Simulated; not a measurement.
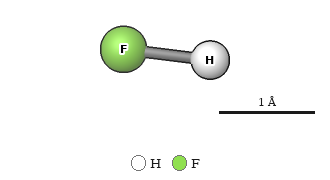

Figure 1. The input geometry (ball-and-stick view, seen at a tilt). Bond lengths as drawn: F–H 0.94 Å.

## HF: geometry relaxation

- system: HF
- method: RKS PBE0-D4/def2-TZVP

Input:
```yaml
crystal:
  periodic: [false, false, false]
  atoms:
    - {symbol: H, position_ang: [0.988091, 1.791434, -0.860640]}
    - {symbol: F, position_ang: [1.690273, 2.378943, -0.643094]}
basis:
  gaussian: {orbitals: def2-TZVP}
hamiltonian: {xc: pbe0, dispersion: d4}
relax: {f_tol: 0.005, max_steps: 200}
```

Run on 4 threads of Intel Xeon @ 2.50GHz, 31 GiB of memory available, shared host.

Launch command:
```bash
dft run in.yaml --threads 4 --pin off --events-out ev --progress --plain --max-ram 9574MiB
```

The program's output:
```
Functional definition: PBE0
  name "PBE0"
  cite "Adamo & Barone, J. Chem. Phys. 110, 6158 (1999) doi:10.1063/1.478522"
  cite "Perdew, Burke & Ernzerhof, Phys. Rev. Lett. 77, 3865 (1996) doi:10.1103/PhysRevLett.77.3865"
  parent pbe
  parameter a = 0.25
  parameter kappa = 0.804
  parameter beta = 0.06672455060314922
  exchange = (1 - a)*pbe_x(kappa = kappa, mu = beta*pi^2/3) + a*exact_x
  correlation = pbe_c(beta = beta)
200 factors; their error is unknown
mean field evaluation 1: about -2730.4064 eV, gradient 3.1e1 eV
mean field evaluation 2: about -2729.0678 eV, gradient 4.6e1 eV
mean field evaluation 4: about -2731.7763 eV, gradient 1.3e-1 eV
mean field evaluation 8: about -2731.7890 eV, gradient 1.1e-2 eV
mean field -2731.78898189 eV, -100.3913934114 hartree, gradient 6.8e-6 eV, S^2 0.000000; 0 other end points of the search recorded, 0 dependent functions left out
the calculation of the forces begins
reference -2731.78899063 eV, -100.3913937326 hartree; 5, 5 occupied and 32, 32 virtual orbitals, 200 factors
relax step   1: F+E_penalty+E_count = -2731.79050206 eV  Δ(F+E_penalty+E_count) = +0.000e0 eV  max|allowed force component| = 8.815e-1 eV/Å  Δτ_max = 0.0000 Å  (21 SCF iters, accepted)
these checks for a lower state are left out or cut short: starts, cluster_reference, orbital_swaps, neighbouring_geometries, increment
200 factors; their error is unknown
mean field evaluation 16: about -2731.7884 eV, gradient 2.9e-3 eV
mean field -2731.80109351 eV, -100.3918385052 hartree, gradient 2.4e-5 eV, S^2 0.000000; 0 other end points of the search recorded, 0 dependent functions left out
the calculation of the forces begins
reference -2731.80110201 eV, -100.3918388177 hartree; 5, 5 occupied and 32, 32 virtual orbitals, 200 factors
relax step   2: F+E_penalty+E_count = -2731.80260828 eV  Δ(F+E_penalty+E_count) = -1.211e-2 eV  max|allowed force component| = 2.001e-1 eV/Å  Δτ_max = 0.0082 Å  (25 SCF iters, accepted)
these checks for a lower state are left out or cut short: starts, cluster_reference, orbital_swaps, neighbouring_geometries, increment
200 factors; their error is unknown
mean field -2731.80169815 eV, -100.3918607255 hartree, gradient 2.5e-5 eV, S^2 0.000000; 0 other end points of the search recorded, 0 dependent functions left out
the calculation of the forces begins
reference -2731.80170659 eV, -100.3918610354 hartree; 5, 5 occupied and 32, 32 virtual orbitals, 200 factors
relax step   3: F+E_penalty+E_count = -2731.80321137 eV  Δ(F+E_penalty+E_count) = -6.031e-4 eV  max|allowed force component| = 1.133e-2 eV/Å  Δτ_max = 0.0024 Å  (25 SCF iters, accepted)
these checks for a lower state are left out or cut short: starts, cluster_reference, orbital_swaps, neighbouring_geometries, increment
200 factors; their error is unknown
mean field evaluation 32: about -2731.7890 eV, gradient 2.0e-5 eV
mean field -2731.80169944 eV, -100.3918607728 hartree, gradient 2.5e-5 eV, S^2 0.000000; 0 other end points of the search recorded, 0 dependent functions left out
the calculation of the forces begins
reference -2731.80170788 eV, -100.3918610830 hartree; 5, 5 occupied and 32, 32 virtual orbitals, 200 factors
relax step   4: F+E_penalty+E_count = -2731.80321278 eV  Δ(F+E_penalty+E_count) = -1.412e-6 eV  max|allowed force component| = 5.715e-3 eV/Å  Δτ_max = 0.0002 Å  (25 SCF iters, accepted)
these checks for a lower state are left out or cut short: starts, cluster_reference, orbital_swaps, neighbouring_geometries, increment
200 factors; their error is unknown
mean field -2731.80169997 eV, -100.3918607921 hartree, gradient 2.5e-5 eV, S^2 0.000000; 0 other end points of the search recorded, 0 dependent functions left out
the calculation of the forces begins
reference -2731.80170840 eV, -100.3918611022 hartree; 5, 5 occupied and 32, 32 virtual orbitals, 200 factors
relax step   5: F+E_penalty+E_count = -2731.80321326 eV  Δ(F+E_penalty+E_count) = -4.834e-7 eV  max|allowed force component| = 2.436e-6 eV/Å  Δτ_max = 0.0001 Å  (25 SCF iters, accepted)
200 factors; their error is unknown
mean field evaluation 64: about -2731.8017 eV, gradient 1.7e-4 eV
```

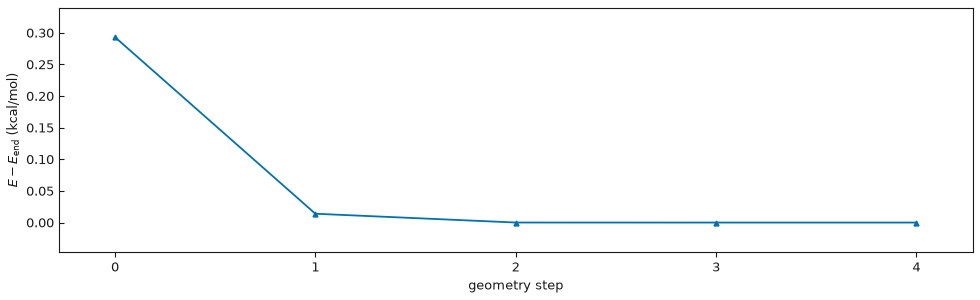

Figure 2. Progress of the relaxation, step by step (the first geometry is step 0 here and step 1 in the log). The largest moves after the best rigid fit, 0.010 Å, are those of H1 and F2. Largest moves by element: H 0.010 Å, F 0.010 Å. Among the contacts that change: H1–F2 0.941 → 0.920 Å. The energy falls by 0.29 kcal/mol in 4 geometry steps. Largest force component: 0.88 eV/Å at the start, under 0.0001 eV/Å at the end. (Atoms are counted from 1 in the order of the input.)

```
mean field -2731.80169997 eV, -100.3918607921 hartree, gradient 2.5e-5 eV, S^2 0.000000; 1 other end points of the search recorded, 0 dependent functions left out
the calculation of the forces begins
reference -2731.80170840 eV, -100.3918611022 hartree; 5, 5 occupied and 32, 32 virtual orbitals, 200 factors
Total energy: -2731.80322170 eV, -100.3919167147 hartree
Atom 0 at     0.995920     1.797985    -0.858214 Å, force     0.000002     0.000002     0.000001 eV/Å
Atom 1 at     1.682444     2.372392    -0.645520 Å, force    -0.000002    -0.000002    -0.000001 eV/Å
Dipole moment:    -0.299086    -0.250243    -0.092661 e Å
```

Trajectory as extended XYZ (Å, eV, eV/Å), 5 frames, from step=1 to step=5:
```
2
Properties=species:S:1:pos:R:3:forces:R:3 step=1 energy=-2731.79050
H     0.9881    1.7914   -0.8606    0.8815   0.7375   0.2731
F     1.6903    2.3789   -0.6431   -0.8815  -0.7375  -0.2731
2
Properties=species:S:1:pos:R:3:forces:R:3 step=2 energy=-2731.80261
H     0.9942    1.7966   -0.8587    0.2001   0.1674   0.0620
F     1.6841    2.3738   -0.6450   -0.2001  -0.1674  -0.0620
2
Properties=species:S:1:pos:R:3:forces:R:3 step=3 energy=-2731.80321
H     0.9960    1.7981   -0.8582   -0.0113  -0.0095  -0.0035
F     1.6824    2.3723   -0.6455    0.0113   0.0095   0.0035
2
Properties=species:S:1:pos:R:3:forces:R:3 step=4 energy=-2731.80321
H     0.9959    1.7979   -0.8582    0.0057   0.0048   0.0018
F     1.6825    2.3724   -0.6455   -0.0057  -0.0048  -0.0018
2
Properties=species:S:1:pos:R:3:forces:R:3 step=5 energy=-2731.80321
H     0.9959    1.7980   -0.8582    0.0000   0.0000   0.0000
F     1.6824    2.3724   -0.6455    0.0000   0.0000   0.0000
```

Key numbers:

```tsv
quantity	value
outcome	converged
total energy	−2731.8032 eV
mean-field energy	−2731.8017 eV
dispersion energy	−0.0015 eV
SCF solution under orbital rotations	stable
largest force (length of the vector) at the end	under 0.001 eV/Å
dipole moment	1.93 D
wall time	0.7 s (CPU time 1.9 s)
peak memory	0.47 GiB
```
